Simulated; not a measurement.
# WS₂ and WTe₂: how the bands change down the column

WS₂ and WTe₂ in single layers of one structure, both calculated with the PBEsol functional and spin–orbit coupling. They differ in one element alone, S and Te, which stand in one column of the periodic table. Each panel has its zero at its own valence-band top.

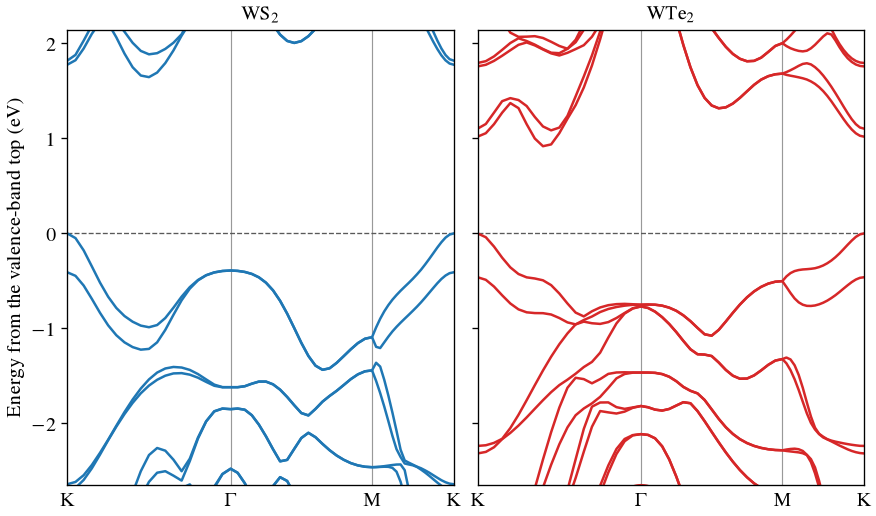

| compound | a (Å) | gap on the path (eV) | kind | valence top | conduction bottom |
| --- | --- | --- | --- | --- | --- |
| WS₂ | 3.12 | 1.65 | indirect | K | between Γ and K (about 50 % of the way from Γ) |
| WTe₂ | 3.45 | 0.92 | indirect | K | between K and Γ (about 40 % of the way from K) |

From WS₂ to WTe₂ the gap falls, from 1.65 to 0.92 eV. Both gaps are indirect on this path. Spin–orbit coupling is included.

Wall times of the underlying runs (SCF and bands, PBEsol, spin-orbit, 3 atoms, k-mesh 12×12×1, cutoff 420 eV), on shared hosts:

| formula | hardware | wall time |
| --- | --- | --- |
| WS2 | 2 threads of Arm Neoverse V2 | 67 s |
| Te2W | 4 threads of Arm Neoverse V1 | 75 s |
